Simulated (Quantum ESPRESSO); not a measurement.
Band-structure run, with input and output: Yb (part 1 of 3)

System: Yb (Fm-3m, 1 atom in the cell).
Method: Kohn-Sham DFT of a periodic cell, PBEsol, SSSP 1.3 efficiency PBE, spin-polarised (Quantum ESPRESSO 7.5).

The structure derives from an entry of the Crystallography Open Database.

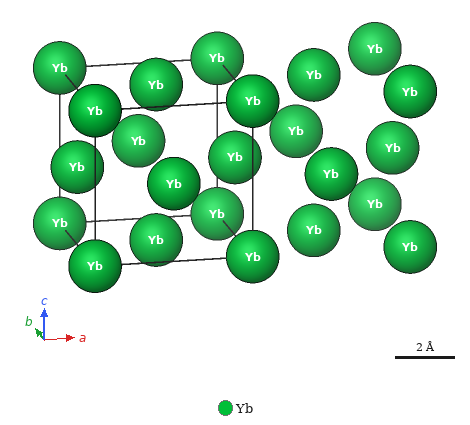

*The structure as given in the input (spheres-only view of the cell 4 times as large as that of the calculation, set on its symmetry axes, repeated 2 × 1 × 1, seen slightly off an axis). An atom can appear more than once, as a periodic image.*

### Summary

- outcome: converged
- space group (tolerance 0.01 Å): Fm-3m (225)
- electrons treated: 24
- free energy: −13639.0099 eV
- Fermi energy: 9.436 eV
- gap on the k-point mesh: none (metallic)
- net moment of the cell: 0.00 μB
- integrated absolute moment: 0.00 μB
- pressure: −4.00 GPa
- largest force (length of the vector): under 0.001 eV/Å
- hardware: 2 threads of Arm Neoverse V2, 24 GiB of memory available, shared host
- wall time: 2.7 min (CPU time 5.4 min)
- peak memory: 0.56 GiB

### Remarks

Further notes kept with the run: potentials made for another functional. Points of doubt noted for this run: potentials made for another functional.

### Input file
```
&CONTROL
  calculation = 'scf'
  prefix = 'pwscf'
  outdir = './tmp'
  pseudo_dir = './pseudo'
  tprnfor = .true.
  tstress = .true.
  disk_io = 'low'
/
&SYSTEM
  ibrav = 0
  nat = 1
  ntyp = 1
  ecutwfc = 55
  ecutrho = 440
  nbnd = 22
  input_dft = 'pbesol'
  occupations = 'smearing'
  smearing = 'fd'
  degauss = 0.00367493
  nspin = 2
  starting_magnetization(1) = 0.0417
/
&ELECTRONS
  conv_thr = 2d-10
  electron_maxstep = 120
  mixing_beta = 0.3
/
ATOMIC_SPECIES
Yb   173.0540 Yb.paw.z_24.atompaw.wentzcovitch.v1.2.upf
CELL_PARAMETERS angstrom
   0.0000000000    2.7431000000    2.7431000000
   2.7431000000    0.0000000000    2.7431000000
   2.7431000000    2.7431000000    0.0000000000
ATOMIC_POSITIONS crystal
Yb     0.0000000000    0.0000000000    0.0000000000
K_POINTS automatic
8 8 8 0 0 0
```

### File bands.in
```
&CONTROL
  calculation = 'bands'
  prefix = 'pwscf'
  outdir = './tmp'
  pseudo_dir = './pseudo'
  disk_io = 'low'
  verbosity = 'high'
/
&SYSTEM
  ibrav = 0
  nat = 1
  ntyp = 1
  ecutwfc = 55
  ecutrho = 440
  nbnd = 22
  input_dft = 'pbesol'
  occupations = 'smearing'
  smearing = 'fd'
  degauss = 0.00367493
  nspin = 2
  starting_magnetization(1) = 0.0417
/
&ELECTRONS
  conv_thr = 1d-08
  electron_maxstep = 120
  mixing_beta = 0.3
  diago_full_acc = .true.
  startingwfc = 'random'
/
ATOMIC_SPECIES
Yb   173.0540 Yb.paw.z_24.atompaw.wentzcovitch.v1.2.upf
CELL_PARAMETERS angstrom
   0.0000000000    2.7431000000    2.7431000000
   2.7431000000    0.0000000000    2.7431000000
   2.7431000000    2.7431000000    0.0000000000
ATOMIC_POSITIONS crystal
Yb     0.0000000000    0.0000000000    0.0000000000
K_POINTS crystal
60
 0.0000000000  0.0000000000  0.0000000000 1
 0.0625000000  0.0000000000  0.0625000000 1
 0.1250000000  0.0000000000  0.1250000000 1
 0.1875000000  0.0000000000  0.1875000000 1
 0.2500000000  0.0000000000  0.2500000000 1
 0.3125000000  0.0000000000  0.3125000000 1
 0.3750000000  0.0000000000  0.3750000000 1
 0.4375000000  0.0000000000  0.4375000000 1
 0.5000000000  0.0000000000  0.5000000000 1
 0.5000000000  0.0625000000  0.5625000000 1
 0.5000000000  0.1250000000  0.6250000000 1
 0.5000000000  0.1875000000  0.6875000000 1
 0.5000000000  0.2500000000  0.7500000000 1
 0.4375000000  0.3125000000  0.7500000000 1
 0.3750000000  0.3750000000  0.7500000000 1
 0.3375000000  0.3375000000  0.6750000000 1
 0.3000000000  0.3000000000  0.6000000000 1
 0.2625000000  0.2625000000  0.5250000000 1
 0.2250000000  0.2250000000  0.4500000000 1
 0.1875000000  0.1875000000  0.3750000000 1
 0.1500000000  0.1500000000  0.3000000000 1
 0.1125000000  0.1125000000  0.2250000000 1
 0.0750000000  0.0750000000  0.1500000000 1
 0.0375000000  0.0375000000  0.0750000000 1
 0.0000000000  0.0000000000  0.0000000000 1
 0.0625000000  0.0625000000  0.0625000000 1
 0.1250000000  0.1250000000  0.1250000000 1
 0.1875000000  0.1875000000  0.1875000000 1
 0.2500000000  0.2500000000  0.2500000000 1
 0.3125000000  0.3125000000  0.3125000000 1
 0.3750000000  0.3750000000  0.3750000000 1
 0.4375000000  0.4375000000  0.4375000000 1
 0.5000000000  0.5000000000  0.5000000000 1
 0.5250000000  0.4500000000  0.5250000000 1
 0.5500000000  0.4000000000  0.5500000000 1
 0.5750000000  0.3500000000  0.5750000000 1
 0.6000000000  0.3000000000  0.6000000000 1
 0.6250000000  0.2500000000  0.6250000000 1
 0.5833333333  0.2500000000  0.6666666667 1
 0.5416666667  0.2500000000  0.7083333333 1
 0.5000000000  0.2500000000  0.7500000000 1
 0.5000000000  0.2857142857  0.7142857143 1
 0.5000000000  0.3214285714  0.6785714286 1
 0.5000000000  0.3571428571  0.6428571429 1
 0.5000000000  0.3928571429  0.6071428571 1
 0.5000000000  0.4285714286  0.5714285714 1
 0.5000000000  0.4642857143  0.5357142857 1
 0.5000000000  0.5000000000  0.5000000000 1
 0.4821428571  0.4821428571  0.5357142857 1
 0.4642857143  0.4642857143  0.5714285714 1
 0.4464285714  0.4464285714  0.6071428571 1
 0.4285714286  0.4285714286  0.6428571429 1
 0.4107142857  0.4107142857  0.6785714286 1
 0.3928571429  0.3928571429  0.7142857143 1
 0.3750000000  0.3750000000  0.7500000000 1
 0.6250000000  0.2500000000  0.6250000000 1
 0.5937500000  0.1875000000  0.5937500000 1
 0.5625000000  0.1250000000  0.5625000000 1
 0.5312500000  0.0625000000  0.5312500000 1
 0.5000000000  0.0000000000  0.5000000000 1
```

Command:
```bash
OMP_NUM_THREADS=1 mpirun -n 2 pw.x -nk 2 -in pw.in > pw.out
OMP_NUM_THREADS=1 mpirun -n 2 pw.x -nk 2 -in bands.in > bands.out
```

### Output
```
This program is part of the open-source Quantum ESPRESSO suite
     for quantum simulation of materials; please cite
         "P. Giannozzi et al., J. Phys.:Condens. Matter 21 395502 (2009);
         "P. Giannozzi et al., J. Phys.:Condens. Matter 29 465901 (2017);
         "P. Giannozzi et al., J. Chem. Phys. 152 154105 (2020);
          URL
     in publications or presentations arising from this work. More details at

     file Yb.paw.z_24.atompaw.wentzcovitch.v1.2.upf: wavefunction(s)  6S 0P 5D 0D 4F 0F renormalized

     IMPORTANT: XC functional enforced from input :
     Exchange-correlation= PBESOL
                           (   1   4  10   8   0   0   0)
     Any further DFT definition will be discarded
     Please, verify this is what you really want

     Message from routine setup:
     using ibrav=0 with symmetry is DISCOURAGED, use correct ibrav instead

     K-points division:     npool     =       2
     Subspace diagonalization in iterative solution of the eigenvalue problem:
     a serial algorithm will be used

     G-vector sticks info
     --------------------
     sticks:   dense  smooth     PW     G-vecs:    dense   smooth      PW
     Sum        1639     817    253                43599    15353    2637

     Using Slab Decomposition

     bravais-lattice index     =            0
     lattice parameter (alat)  =       7.3309  a.u.
     unit-cell volume          =     278.5810 (a.u.)^3
     number of atoms/cell      =            1
     number of atomic types    =            1
     number of electrons       =        24.00
     number of Kohn-Sham states=           22
     kinetic-energy cutoff     =      55.0000  Ry
     charge density cutoff     =     440.0000  Ry
     scf convergence threshold =      2.0E-10
     mixing beta               =       0.3000
     number of iterations used =            8  plain     mixing
     Exchange-correlation= PBESOL
                           (   1   4  10   8   0   0   0)

     celldm(1)=   7.330870  celldm(2)=   0.000000  celldm(3)=   0.000000
     celldm(4)=   0.000000  celldm(5)=   0.000000  celldm(6)=   0.000000

     crystal axes: (cart. coord. in units of alat)
               a(1) = (   0.000000   0.707107   0.707107 )
               a(2) = (   0.707107   0.000000   0.707107 )
               a(3) = (   0.707107   0.707107   0.000000 )

     reciprocal axes: (cart. coord. in units 2 pi/alat)
               b(1) = ( -0.707107  0.707107  0.707107 )
               b(2) = (  0.707107 -0.707107  0.707107 )
               b(3) = (  0.707107  0.707107 -0.707107 )

     PseudoPot. # 1 for Yb read from file:
     Yb.paw.z_24.atompaw.wentzcovitch.v1.2.upf
     Pseudo is Projector augmented-wave + core cor, Zval = 24.0
     Generated using ATOMPAW code
     Shape of augmentation charge: BESSEL
     Using radial grid of 1117 points,  8 beta functions with:
                l(1) =   0
                l(2) =   0
                l(3) =   1
                l(4) =   1
                l(5) =   2
                l(6) =   2
                l(7) =   3
                l(8) =   3
     Q(r) pseudized with 0 coefficients

     atomic species   valence    mass     pseudopotential
     Yb               24.00   173.05400     Yb( 1.00)

     Starting magnetic structure
     atomic species   magnetization
     Yb              0.042

     48 Sym. Ops., with inversion, found

   Cartesian axes

     site n.     atom                  positions (alat units)
         1        Yb     tau(   1) = (   0.0000000   0.0000000   0.0000000  )

     number of k points=    29  Fermi-Dirac smearing, width (Ry)=  0.0037
                       cart. coord. in units 2pi/alat
        k(    1) = (   0.0000000   0.0000000   0.0000000), wk =   0.0019531
        k(    2) = (   0.0883883   0.0883883  -0.0883883), wk =   0.0156250
        k(    3) = (   0.1767767   0.1767767  -0.1767767), wk =   0.0156250
        k(    4) = (   0.2651650   0.2651650  -0.2651650), wk =   0.0156250
        k(    5) = (  -0.3535534  -0.3535534   0.3535534), wk =   0.0078125
        k(    6) = (   0.1767767   0.0000000   0.0000000), wk =   0.0117188
        k(    7) = (   0.2651650   0.0883883  -0.0883883), wk =   0.0468750
        k(    8) = (   0.3535534   0.1767767  -0.1767767), wk =   0.0468750
        k(    9) = (  -0.2651650  -0.4419417   0.4419417), wk =   0.0468750
        k(   10) = (  -0.1767767  -0.3535534   0.3535534), wk =   0.0468750
        k(   11) = (  -0.0883883  -0.2651650   0.2651650), wk =   0.0468750
        k(   12) = (   0.0000000  -0.1767767   0.1767767), wk =   0.0234375
        k(   13) = (   0.3535534   0.0000000   0.0000000), wk =   0.0117188
        k(   14) = (   0.4419417   0.0883883  -0.0883883), wk =   0.0468750
        k(   15) = (  -0.1767767  -0.5303301   0.5303301), wk =   0.0468750
        k(   16) = (  -0.0883883  -0.4419417   0.4419417), wk =   0.0468750
        k(   17) = (   0.0000000  -0.3535534   0.3535534), wk =   0.0234375
        k(   18) = (   0.5303301  -0.0000000   0.0000000), wk =   0.0117188
        k(   19) = (  -0.0883883  -0.6187184   0.6187184), wk =   0.0468750
        k(   20) = (   0.0000000  -0.5303301   0.5303301), wk =   0.0234375
        k(   21) = (  -0.7071068   0.0000000   0.0000000), wk =   0.0058594
        k(   22) = (   0.3535534   0.1767767   0.0000000), wk =   0.0468750
        k(   23) = (  -0.2651650  -0.4419417   0.6187184), wk =   0.0937500
        k(   24) = (  -0.1767767  -0.3535534   0.5303301), wk =   0.0468750
        k(   25) = (  -0.1767767  -0.5303301   0.7071068), wk =   0.0468750
        k(   26) = (  -0.0883883  -0.4419417   0.6187184), wk =   0.0937500
        k(   27) = (   0.0000000  -0.3535534   0.5303301), wk =   0.0468750
        k(   28) = (  -0.7071068   0.1767767  -0.0000000), wk =   0.0234375
        k(   29) = (  -0.7071068   0.3535534   0.0000000), wk =   0.0117188

     Dense  grid:    43599 G-vectors     FFT dimensions: (  50,  50,  50)

     Smooth grid:    15353 G-vectors     FFT dimensions: (  36,  36,  36)

     Generating pointlists ...
     new r_m :   0.4125 (alat units)  3.0240 (a.u.) for type    1

     Initial potential from superposition of free atoms

     starting charge      23.9960, renormalised to      24.0000
     Starting wfcs are   32 randomized atomic wfcs
     Checking if some PAW data can be deallocated...

     Self-consistent Calculation

     iteration #  1     ecut=    55.00 Ry     beta= 0.30
     Davidson diagonalization with overlap
     ethr =  1.00E-02,  avg # of iterations =  7.8

     total energy              =   -1002.29715937 Ry
     estimated scf accuracy    <       0.34926695 Ry

     total magnetization       =     0.03 Bohr mag/cell
     absolute magnetization    =     0.03 Bohr mag/cell

     iteration #  2     ecut=    55.00 Ry     beta= 0.30
     Davidson diagonalization with overlap
     ethr =  1.46E-03,  avg # of iterations =  2.6

     total energy              =   -1001.93480296 Ry
     estimated scf accuracy    <       2.52949631 Ry

     total magnetization       =     2.09 Bohr mag/cell
     absolute magnetization    =     2.09 Bohr mag/cell

     iteration #  3     ecut=    55.00 Ry     beta= 0.30
     Davidson diagonalization with overlap
     ethr =  1.46E-03,  avg # of iterations =  2.0

     total energy              =   -1002.46875667 Ry
     estimated scf accuracy    <       0.18476207 Ry

     total magnetization       =     0.02 Bohr mag/cell
     absolute magnetization    =     0.03 Bohr mag/cell

     iteration #  4     ecut=    55.00 Ry     beta= 0.30
     Davidson diagonalization with overlap
     ethr =  7.70E-04,  avg # of iterations =  1.2

     total energy              =   -1002.41300049 Ry
     estimated scf accuracy    <       0.10191229 Ry

     total magnetization       =     0.02 Bohr mag/cell
     absolute magnetization    =     0.03 Bohr mag/cell

     iteration #  5     ecut=    55.00 Ry     beta= 0.30
     Davidson diagonalization with overlap
     ethr =  4.25E-04,  avg # of iterations =  2.7

     total energy              =   -1002.48050795 Ry
     estimated scf accuracy    <       0.70936861 Ry

     total magnetization       =     0.79 Bohr mag/cell
     absolute magnetization    =     0.83 Bohr mag/cell

     iteration #  6     ecut=    55.00 Ry     beta= 0.30
     Davidson diagonalization with overlap
     ethr =  4.25E-04,  avg # of iterations =  1.0

     total energy              =   -1002.47997730 Ry
     estimated scf accuracy    <       0.68806463 Ry

     total magnetization       =     0.93 Bohr mag/cell
     absolute magnetization    =     0.95 Bohr mag/cell

     iteration #  7     ecut=    55.00 Ry     beta= 0.30
     Davidson diagonalization with overlap
     ethr =  4.25E-04,  avg # of iterations =  1.0

     total energy              =   -1002.53539739 Ry
     estimated scf accuracy    <       0.66951577 Ry

     total magnetization       =     0.92 Bohr mag/cell
     absolute magnetization    =     0.94 Bohr mag/cell

     iteration #  8     ecut=    55.00 Ry     beta= 0.30
     Davidson diagonalization with overlap
     ethr =  4.25E-04,  avg # of iterations =  1.0

     total energy              =   -1002.42738492 Ry
     estimated scf accuracy    <       2.24004598 Ry

     total magnetization       =     1.87 Bohr mag/cell
     absolute magnetization    =     1.88 Bohr mag/cell

     iteration #  9     ecut=    55.00 Ry     beta= 0.30
     Davidson diagonalization with overlap
     ethr =  4.25E-04,  avg # of iterations =  1.0

     total energy              =   -1002.43902024 Ry
     estimated scf accuracy    <       0.37382625 Ry

     total magnetization       =     0.87 Bohr mag/cell
     absolute magnetization    =     0.91 Bohr mag/cell

     iteration # 10     ecut=    55.00 Ry     beta= 0.30
     Davidson diagonalization with overlap
     ethr =  4.25E-04,  avg # of iterations =  1.0

     total energy              =   -1002.41416557 Ry
     estimated scf accuracy    <       0.02697877 Ry

     total magnetization       =     0.15 Bohr mag/cell
     absolute magnetization    =     0.16 Bohr mag/cell

     iteration # 11     ecut=    55.00 Ry     beta= 0.30
     Davidson diagonalization with overlap
     ethr =  1.12E-04,  avg # of iterations =  2.6

     total energy              =   -1002.45422835 Ry
     estimated scf accuracy    <       0.08952964 Ry

     total magnetization       =    -0.01 Bohr mag/cell
     absolute magnetization    =     0.06 Bohr mag/cell

     iteration # 12     ecut=    55.00 Ry     beta= 0.30
     Davidson diagonalization with overlap
     ethr =  1.12E-04,  avg # of iterations =  1.5
```
